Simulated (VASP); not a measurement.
# LaRhSi₃: electron bands, by element

LaRhSi₃ in the tetragonal space group I4mm, a = 4.270 Å and c = 9.869 Å. An LDA calculation by VASP (7 × 7 × 7 k-points). The size of the dots shows how much of each state lies on each element, as shares of the weight projected on atoms.

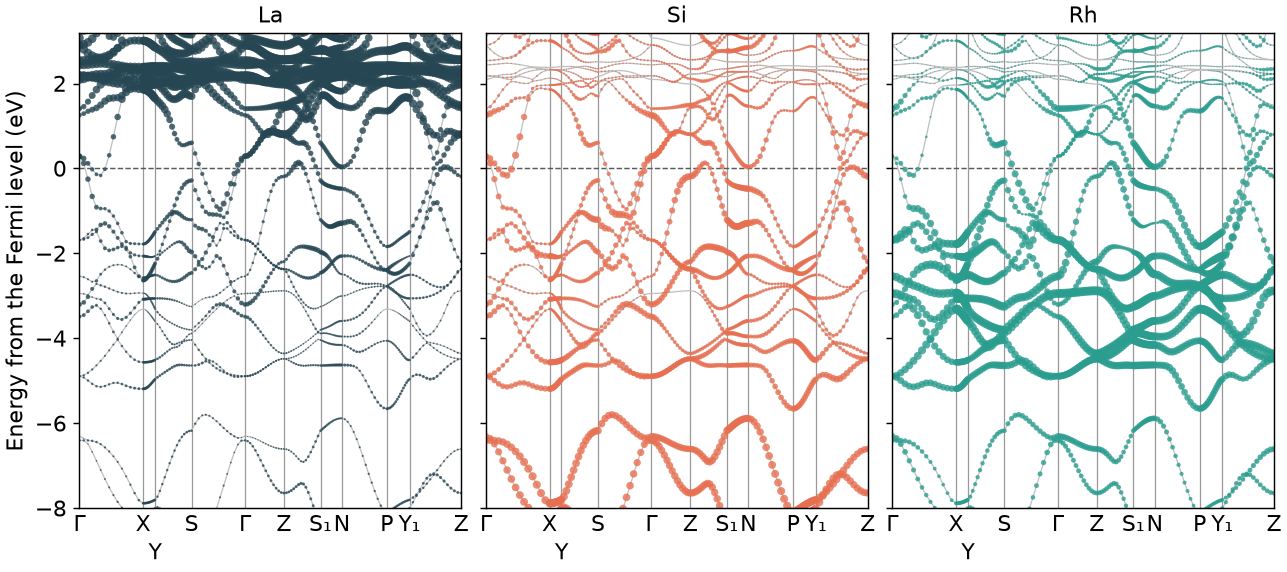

Within 0.3 eV of the Fermi level the states on these lines have 38 % of their weight on Si, 34 % on Rh and 28 % on La. The run leaves out spin–orbit coupling, which splits some of these bands by up to a few tenths of an eV.

Cost of the run (VASP, SCF and bands, LDA, LaSi3Rh, 5 atoms, k-mesh 7×7×7, cutoff 400 eV): 41 s of wall time on 4 MPI ranks of Intel Xeon 6975P-C (Granite Rapids), shared host.
